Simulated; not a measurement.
**SiH5 (doublet): correlated methods under varied settings at distance Si1–H5 along a hydrogen transfer = 1.755 Å**

Aim: run SiH5 (doublet) at one geometry under a spread of methods, basis sets, frozen cores, active spaces and options, and see what each costs and gives.

Computed with an electronic-structure code, Gaussian basis. Level: the settings change from run to run.

### Step 1. What is computed

The geometry derives from fragments relaxed apart (PBE0/def2-TZVP) and kept rigid, so it is no stationary point. A hydrogen atom is moved between rigid fragments.

6 atoms, charge 0, spin multiplicity 2.

Atoms are counted from 1 here; the program's logs count them from 0.

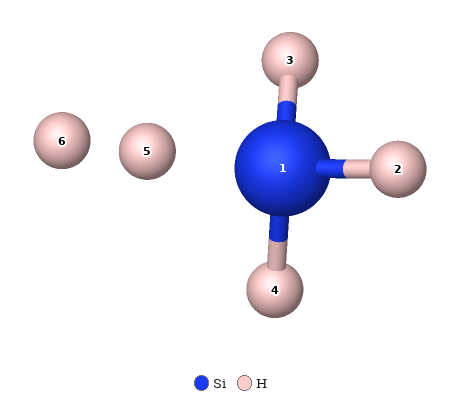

The geometry (silicon blue, hydrogen pink); atoms are numbered from 1 in the order of the file.

### Step 2. CCSDT on ROHF/STO-3G

File in.yaml:

```yaml
crystal:
  periodic: [false, false, false]
  atoms:
    - {symbol: Si, position_ang: [-0.095252, 0.000000, 0.000000]}
    - {symbol: H, position_ang: [-0.590124, 1.399708, 0.000000]}
    - {symbol: H, position_ang: [-0.590123, -0.699854, 1.212183]}
    - {symbol: H, position_ang: [-0.590124, -0.699854, -1.212183]}
    - {symbol: H, position_ang: [1.659748, 0.000000, 0.000000]}
    - {symbol: H, position_ang: [2.764748, 0.000000, 0.000000]}
basis:
  gaussian: {orbitals: STO-3G}
magnetization: {spin_polarized: false, initial_magnetization: 1}
correlation: {method: ccsdt, electrons: outside_noble_gas}
scf: {lower_state_search: light}
```

On the command line:

```console
$ dft run in.yaml --threads 1 --pin off --events-out ev --progress --plain --max-ram 2393MiB
```

What it wrote:

```text
Functional definition: HF
  name "HF"
  cite "Fock, Z. Phys. 61, 126 (1930) doi:10.1007/BF01340294"
  parent pbe
  exchange = exact_x
  correlation = 0
220 factors; integrals over basis functions are off by at most 3.3e-8 eV
mean field evaluation 1: about -7845.2768 eV, gradient 7.4e0 eV
mean field evaluation 2: about -7845.2811 eV, gradient 7.4e0 eV
mean field evaluation 4: about -7845.7669 eV, gradient 8.3e-1 eV
mean field evaluation 8: about -7845.8042 eV, gradient 7.8e-3 eV
mean field evaluation 16: about -7845.7666 eV, gradient 8.1e-1 eV
mean field -7845.80419016 eV, -288.3279859114 hartree, gradient 2.9e-6 eV, S^2 0.750000; 0 other end points of the search recorded, 0 dependent functions left out
5 core orbitals not correlated: weight in the atoms' cores, before any rotation towards them, 1.000 or more for the frozen orbitals, at most 0.000 for the correlated occupied ones
reference -7845.80419016 eV, -288.3279859114 hartree; 5, 4 occupied and 4, 5 virtual orbitals, 220 factors
second order -1.46687795 eV of doubles, -0.14265798 eV of singles
cycle   1  -2.17564815 eV  change   -5.6e-1 eV  update   6.9e-2
cycle   2  -2.53113196 eV  change   -3.6e-1 eV  update   3.1e-2
cycle   3  -2.55163404 eV  change   -2.1e-2 eV  update   9.5e-3
cycle   4  -2.56176677 eV  change   -1.0e-2 eV  update   3.3e-3
cycle   5  -2.55972442 eV  change    2.0e-3 eV  update   8.8e-4
cycle   6  -2.55910645 eV  change    6.2e-4 eV  update   3.2e-4
cycle   7  -2.55937145 eV  change   -2.7e-4 eV  update   8.3e-5
cycle   8  -2.55931112 eV  change    6.0e-5 eV  update   2.6e-5
cycle   9  -2.55930688 eV  change    4.2e-6 eV  update   7.8e-6
cycle  10  -2.55930977 eV  change   -2.9e-6 eV  update   2.6e-6
cycle  11  -2.55931004 eV  change   -2.7e-7 eV  update   8.6e-7
Total energy: -7848.36350020 eV, -288.4220388205 hartree
```

Wall time 0.6 s (1 thread of Arm Neoverse V1, shared host).

From the report: correlation -2.5593 eV; T1 0.029; largest double amplitude 0.11.

### Step 3. CCSD/def2-mTZVP

Changes to in.yaml since step 2:

```diff
@@ -10,5 +10,6 @@
 basis:
-  gaussian: {orbitals: STO-3G}
-magnetization: {spin_polarized: false, initial_magnetization: 1}
-correlation: {method: ccsdt, electrons: outside_noble_gas}
+  gaussian: {orbitals: def2-mTZVP}
+magnetization: {spin_polarized: true, initial_magnetization: 1}
+hamiltonian: {xc: {name: r2SCAN}}
+correlation: {method: ccsd, electrons: all}
 scf: {lower_state_search: light}
```

The command is unchanged.

What it wrote, cut to the lines that bear on the results:

```text
Functional definition: r2SCAN
  name "r2SCAN"
  cite "Furness, Kaplan, Ning, Perdew & Sun, J. Phys. Chem. Lett. 11, 8208 (2020) doi:10.1021/acs.jpclett.0c02405"
  cite "Furness, Kaplan, Ning, Perdew & Sun, J. Phys. Chem. Lett. 11, 9248 (2020) doi:10.1021/acs.jpclett.0c03077"
  parent r2scan
[...]
366 factors; integrals over basis functions are off by at most 7.0e-4 eV
[...]
mean field -7955.05064011 eV, -292.3427188969 hartree, gradient 9.8e-6 eV, S^2 0.764349; 0 other end points of the search recorded, 0 dependent functions left out
reference -7937.66045219 eV, -291.7036412786 hartree; 10, 9 occupied and 27, 28 virtual orbitals, 366 factors
second order -3.55907924 eV of doubles, -0.21965518 eV of singles
cycle   1  -4.18581608 eV  change   -4.1e-1 eV  update   5.5e-2
[...]
cycle   9  -4.42649467 eV  change    1.3e-5 eV  update   1.9e-5
Total energy: -7942.08694686 eV, -291.8663119572 hartree
```

Run time: 2.6 s. Hardware: 1 thread of Arm Neoverse V1, shared host.

From the report: ⟨S²⟩ of the determinant 0.764 (pure doublet: 0.75); correlation -4.4265 eV; T1 0.009; largest double amplitude 0.05. The orbitals are Kohn-Sham ones, so correlation energy and T1 don't compare with those on Hartree-Fock orbitals.

### Step 4. CISD/6-31G

Changes to in.yaml since step 3:

```diff
@@ -10,6 +10,6 @@
 basis:
-  gaussian: {orbitals: def2-mTZVP}
-magnetization: {spin_polarized: true, initial_magnetization: 1}
-hamiltonian: {xc: {name: r2SCAN}}
-correlation: {method: ccsd, electrons: all}
-scf: {lower_state_search: light}
+  gaussian: {orbitals: 6-31G}
+magnetization: {spin_polarized: false, initial_magnetization: 1}
+hamiltonian: {pseudopotentials: {relativity: none}}
+correlation: {active_space: {ras: {orbitals: [9, 1, 13], electrons: 19, max_holes: 2, max_particles: 2}, fixed_orbitals: true}}
+accuracy: high
```

Launched as before.

What it wrote:

```text
Functional definition: HF
  name "HF"
  cite "Fock, Z. Phys. 61, 126 (1930) doi:10.1007/BF01340294"
  parent pbe
  exchange = exact_x
  correlation = 0
536 factors; integrals over basis functions are off by at most 3.3e-9 eV
mean field evaluation 1: about -7935.5010 eV, gradient 7.4e0 eV
mean field evaluation 2: about -7935.5045 eV, gradient 7.4e0 eV
mean field evaluation 4: about -7935.9622 eV, gradient 7.6e-1 eV
mean field evaluation 8: about -7936.0001 eV, gradient 5.2e-2 eV
mean field -7936.00016155 eV, -291.6426267228 hartree, gradient 2.2e-8 eV, S^2 0.750000; 0 other end points of the search recorded, 0 dependent functions left out
reference -7936.00016155 eV, -291.6426267228 hartree; 10, 9 occupied and 13, 14 virtual orbitals, 536 factors
state -7938.72270539 eV, -291.7426783635 hartree
Total energy: -7938.72270539 eV, -291.7426783635 hartree
```

Wall time 1.8 s (1 thread of Arm Neoverse V1, shared host).

From the report: 19,432 determinants.

### Step 5. NEVPT2(5,7)/6-31G

Changes to in.yaml since step 4:

```diff
@@ -12,4 +12,3 @@
 magnetization: {spin_polarized: false, initial_magnetization: 1}
-hamiltonian: {pseudopotentials: {relativity: none}}
-correlation: {active_space: {ras: {orbitals: [9, 1, 13], electrons: 19, max_holes: 2, max_particles: 2}, fixed_orbitals: true}}
-accuracy: high
+correlation: {method: sc_nevpt2, electrons: outside_noble_gas, active_space: {window: {electrons: 5, orbitals: 7}}}
+scf: {lower_state_search: off}
```

Same command.

What it wrote, cut to the lines that bear on the results:

```text
Functional definition: HF
  name "HF"
  cite "Fock, Z. Phys. 61, 126 (1930) doi:10.1007/BF01340294"
  parent pbe
[...]
300 factors; integrals over basis functions are off by at most 6.4e-4 eV
[...]
mean field -7936.00002140 eV, -291.6426215723 hartree, gradient 1.7e-6 eV, S^2 0.750000; 0 other end points of the search recorded, 0 dependent functions left out
reference -7936.00002140 eV, -291.6426215723 hartree; 10, 9 occupied and 13, 14 virtual orbitals, 300 factors
state -7936.98824510 eV, -291.6789381237 hartree
state -7936.98824510 eV, -291.6789381237 hartree; corrected -7938.25801400 eV, -291.7256012700 hartree
Total energy: -7938.25801400 eV, -291.7256012700 hartree
Checks for a lower state left out: stability, starts, cluster_reference, orbital_swaps, neighbouring_geometries, increment
```

Run time: 2.2 s. Hardware: 1 thread of Arm Neoverse V1, shared host.

From the report: 735 determinants; active occupations 1.98, 1.97, 1.00, 0.02, 0.02, 0.00, 0.00.

### Step 6. BCCD(T)/6-31G

Changes to in.yaml since step 5:

```diff
@@ -10,5 +10,6 @@
 basis:
-  gaussian: {orbitals: 6-31G}
-magnetization: {spin_polarized: false, initial_magnetization: 1}
-correlation: {method: sc_nevpt2, electrons: outside_noble_gas, active_space: {window: {electrons: 5, orbitals: 7}}}
-scf: {lower_state_search: off}
+  gaussian: {orbitals: 6-31G, point_charges: [{charge: -1.00, position_ang: [7.228, 0.481, -0.216]}]}
+magnetization: {spin_polarized: true, initial_magnetization: 1}
+hamiltonian: {xc: {name: B3LYP}, pseudopotentials: {relativity: none}}
+correlation: {method: bccd_t, electrons: outside_noble_gas, diis_vectors: 12}
+accuracy: high
```

Launched as before.

What it wrote, cut to the lines that bear on the results:

```text
Functional definition: B3LYP
  name "B3LYP"
  cite "Stephens, Devlin, Chabalowski & Frisch, J. Phys. Chem. 98, 11623 (1994) doi:10.1021/j100096a001"
  cite "Becke, Phys. Rev. A 38, 3098 (1988) doi:10.1103/PhysRevA.38.3098"
  cite "Lee, Yang & Parr, Phys. Rev. B 37, 785 (1988) doi:10.1103/PhysRevB.37.785"
  cite "Vosko, Wilk & Nusair, Can. J. Phys. 58, 1200 (1980) doi:10.1139/p80-159"
[...]
536 factors; integrals over basis functions are off by at most 5.3e-9 eV
[...]
mean field -7955.31799439 eV, -292.3525439858 hartree, gradient 9.2e-8 eV, S^2 0.760021; 0 other end points of the search recorded, 0 dependent functions left out
5 core orbitals not correlated: weight in the atoms' cores, before any rotation towards them, 1.000 or more for the frozen orbitals, at most 0.000 for the correlated occupied ones
reference -7935.95641409 eV, -291.6410190335 hartree; 5, 4 occupied and 13, 14 virtual orbitals, 536 factors
second order -1.91729898 eV of doubles, -0.15244838 eV of singles
cycle   1  -2.52253677 eV  change   -4.6e-1 eV  update   5.6e-2
[...]
cycle  23  -2.77056831 eV  change   4.5e-10 eV  update  2.9e-10
perturbative correction -0.02988276 eV, -0.0010981713 hartree
Total energy: -7938.75686517 eV, -291.7439337124 hartree
```

Wall time 2.3 s (1 thread of Arm Neoverse V1, shared host).

From the report: ⟨S²⟩ of the determinant 0.760 (pure doublet: 0.75); correlation -2.8005 eV; largest double amplitude 0.07.

### Step 7. MRCISD+Q(11,7)/6-31G

File in.yaml:

```yaml
crystal:
  periodic: [false, false, false]
  atoms:
    - {symbol: Si, position_ang: [-0.095252, 0.000000, 0.000000]}
    - {symbol: H, position_ang: [-0.590124, 1.399708, 0.000000]}
    - {symbol: H, position_ang: [-0.590123, -0.699854, 1.212183]}
    - {symbol: H, position_ang: [-0.590124, -0.699854, -1.212183]}
    - {symbol: H, position_ang: [1.659748, 0.000000, 0.000000]}
    - {symbol: H, position_ang: [2.764748, 0.000000, 0.000000]}
basis:
  gaussian: {orbitals: 6-31G}
magnetization: {spin_polarized: false, initial_magnetization: 1}
correlation: {method: fic_mrcisd_q, electrons: all, active_space: {window: {electrons: 11, orbitals: 7}, states: [{multiplicity: 2, weights: [1, 0.5, 0.5]}, {multiplicity: 4, weights: [1]}]}}
scf: {lower_state_search: off}
```

The command is unchanged.

What it wrote, cut to the lines that bear on the results:

```text
Functional definition: HF
  name "HF"
  cite "Fock, Z. Phys. 61, 126 (1930) doi:10.1007/BF01340294"
  parent pbe
[...]
507 factors; integrals over basis functions are off by at most 1.3e-7 eV
[...]
mean field -7936.00016153 eV, -291.6426267222 hartree, gradient 1.6e-6 eV, S^2 0.750000; 0 other end points of the search recorded, 0 dependent functions left out
reference -7936.00016153 eV, -291.6426267222 hartree; 10, 9 occupied and 13, 14 virtual orbitals, 507 factors
state -7936.13168771 eV, -291.6474602202 hartree
state -7929.11546851 eV, -291.3896189202 hartree
state -7928.82157890 eV, -291.3788186763 hartree
contracted CI cycle   1: correlation 0.00000000 eV, 0.0000000000 hartree, residual 1.17e1 eV
contracted CI cycle   2: correlation -2.44080348 eV, -0.0896978734 hartree, residual 3.03e0 eV
contracted CI cycle   3: correlation -2.60247458 eV, -0.0956391768 hartree, residual 8.62e-1 eV
[...]
contracted CI cycle   5: correlation -2.77365536 eV, -0.1019299545 hartree, residual 2.01e-1 eV
contracted CI cycle   6: correlation -2.77494846 eV, -0.1019774748 hartree, residual 1.05e-1 eV
contracted CI cycle   7: correlation -2.77514984 eV, -0.1019848755 hartree, residual 3.27e-2 eV
contracted CI cycle   8: correlation -2.77516869 eV, -0.1019855682 hartree, residual 1.27e-2 eV
contracted CI cycle   9: correlation -2.77517126 eV, -0.1019856626 hartree, residual 4.80e-3 eV
contracted CI cycle  10: correlation -2.77517176 eV, -0.1019856810 hartree, residual 2.18e-3 eV
contracted CI cycle  11: correlation -2.77517185 eV, -0.1019856843 hartree, residual 1.06e-3 eV
state -7926.86998950 eV, -291.3070990887 hartree; corrected -7929.91586686 eV, -291.4190330171 hartree
WARN: 1 active orbitals are nearly empty or full. The corrections depend on them more than the energy does, and are more stable in an active space without them
Total energy: -7934.07579098 eV, -291.5719074087 hartree
Checks for a lower state left out: stability, starts, cluster_reference, orbital_swaps, neighbouring_geometries, increment
```

Wall time 3.2 s (1 thread of Arm Neoverse V1, shared host).

From the report: 96 determinants; active occupations (of the averaged states) 2.00, 2.00, 2.00, 1.84, 1.63, 1.02, 0.51. The report marks this result as in doubt.

### Step 8. NEVPT2(1,5)/STO-3G

Changes to in.yaml since step 7:

```diff
@@ -10,5 +10,4 @@
 basis:
-  gaussian: {orbitals: 6-31G}
+  gaussian: {orbitals: STO-3G}
 magnetization: {spin_polarized: false, initial_magnetization: 1}
-correlation: {method: fic_mrcisd_q, electrons: all, active_space: {window: {electrons: 11, orbitals: 7}, states: [{multiplicity: 2, weights: [1, 0.5, 0.5]}, {multiplicity: 4, weights: [1]}]}}
-scf: {lower_state_search: off}
+correlation: {method: sc_nevpt2, electrons: all, active_space: {window: {electrons: 1, orbitals: 5}}}
```

Same command.

What it wrote:

```text
Functional definition: HF
  name "HF"
  cite "Fock, Z. Phys. 61, 126 (1930) doi:10.1007/BF01340294"
  parent pbe
  exchange = exact_x
  correlation = 0
154 factors; integrals over basis functions are off by at most 4.0e-5 eV
mean field evaluation 1: about -7845.2646 eV, gradient 7.4e0 eV
mean field evaluation 2: about -7845.2811 eV, gradient 7.4e0 eV
mean field evaluation 4: about -7845.7667 eV, gradient 8.3e-1 eV
mean field evaluation 8: about -7845.8041 eV, gradient 1.3e-2 eV
mean field -7845.80408854 eV, -288.3279821767 hartree, gradient 2.7e-6 eV, S^2 0.750000; 0 other end points of the search recorded, 0 dependent functions left out
reference -7845.80408854 eV, -288.3279821767 hartree; 10, 9 occupied and 4, 5 virtual orbitals, 154 factors
state -7845.80408854 eV, -288.3279821767 hartree
state -7845.80408854 eV, -288.3279821767 hartree; corrected -7847.27656207 eV, -288.3820945811 hartree
Total energy: -7847.27656207 eV, -288.3820945811 hartree
```

Run time: 0.09 s. Hardware: 1 thread of Arm Neoverse V1, shared host.

From the report: 4 determinants; active occupations 1.00, 0.00, 0.00, 0.00, 0.00.

### Step 9. CCSDT(Q) on ROHF/6-31G*

Changes to in.yaml since step 8:

```diff
@@ -10,4 +10,5 @@
 basis:
-  gaussian: {orbitals: STO-3G}
+  gaussian: {orbitals: "6-31G*", point_charges: [{charge: 1.00, position_ang: [7.660, -0.577, 0.554]}]}
 magnetization: {spin_polarized: false, initial_magnetization: 1}
-correlation: {method: sc_nevpt2, electrons: all, active_space: {window: {electrons: 1, orbitals: 5}}}
+correlation: {method: ccsdt_q, electrons: outside_noble_gas}
+output: {forces: true}
```

Same command.

What it wrote, cut to the lines that bear on the results:

```text
Functional definition: HF
  name "HF"
  cite "Fock, Z. Phys. 61, 126 (1930) doi:10.1007/BF01340294"
  parent pbe
[...]
566 factors; integrals over basis functions are off by at most 1.3e-7 eV
[...]
mean field -7937.29793529 eV, -291.6903190282 hartree, gradient 1.9e-6 eV, S^2 0.750000; 0 other end points of the search recorded, 0 dependent functions left out
[...]
5 core orbitals not correlated: weight in the atoms' cores, before any rotation towards them, 1.000 or more for the frozen orbitals, at most 0.000 for the correlated occupied ones
reference -7937.29793529 eV, -291.6903190282 hartree; 5, 4 occupied and 19, 20 virtual orbitals, 566 factors
second order -2.42847220 eV of doubles, -0.09925670 eV of singles
cycle   1  -3.07219111 eV  change   -5.4e-1 eV  update   6.8e-2
[...]
cycle  15  -3.45069360 eV  change    1.2e-7 eV  update   1.2e-7
perturbative correction -0.00135279 eV, -0.0000497141 hartree
[...]
Total energy: -7940.74998168 eV, -291.8171793932 hartree
Atom 0 at    -0.095252     0.000000     0.000000 Å, force     0.284161     0.015450    -0.014984 eV/Å
Atom 1 at    -0.590124     1.399708     0.000000 Å, force     0.088205     0.151494     0.002917 eV/Å
Atom 2 at    -0.590123    -0.699854     1.212183 Å, force     0.086595    -0.081539     0.138891 eV/Å
Atom 3 at    -0.590124    -0.699854    -1.212183 Å, force     0.087744    -0.080605    -0.131447 eV/Å
Atom 4 at     1.659748     0.000000     0.000000 Å, force     0.041719    -0.003853     0.003706 eV/Å
Atom 5 at     2.764748     0.000000     0.000000 Å, force    -0.554343    -0.006119     0.005875 eV/Å
Dipole moment:    -0.248881     0.003591    -0.003459 e Å
```

Run time: 28 s. Hardware: 1 thread of Arm Neoverse V1, shared host; peak memory 0.33 GiB.

From the report: correlation -3.4520 eV; T1 0.031; largest double amplitude 0.06.

### Step 10. All runs side by side

Where basis and cores are those of an earlier FCI/6-31G run (-7938.8223 eV), and the state is the same kind, the miss against it is given. † marks a result that the program doubts.

| level | correlated | functions | energy (eV) | from FCI (meV) | time |
| --- | --- | --- | --- | --- | --- |
| CCSDT on ROHF/STO-3G | outside noble gas | 14 | -7848.3635 |  | 0.6 s |
| CCSD/def2-mTZVP (on r2SCAN orbitals) | all | 37 | -7942.0869 |  | 2.6 s |
| CISD/6-31G | all | 23 | -7938.7227 |  | 1.8 s |
| NEVPT2(5,7)/6-31G | outside noble gas | 23 | -7938.2580 | 564.3 | 2.2 s |
| BCCD(T)/6-31G (beside a point charge, on B3LYP orbitals) | outside noble gas | 23 | -7938.7569 |  | 2.3 s |
| MRCISD+Q(11,7)/6-31G (mean of several states) † | all | 23 | -7934.0758 |  | 3.2 s |
| NEVPT2(1,5)/STO-3G | all | 14 | -7847.2766 |  | 0.09 s |
| CCSDT(Q) on ROHF/6-31G* (beside a point charge) | outside noble gas | 29 | -7940.7500 |  | 28 s |

### Step 11. Results

| quantity | value |
| --- | --- |
| runs | 8 |
| quickest | NEVPT2(1,5)/STO-3G, 0.09 s |
| slowest | CCSDT(Q) on ROHF/6-31G* (beside a point charge), 28 s |

**Reading.** Total energies in different bases, with other cores or another treatment of relativity can't be set against each other. CCSDT(Q) on ROHF/6-31G* (beside a point charge) took 306 times as long as NEVPT2(1,5)/STO-3G; the jobs differ in more than the method.
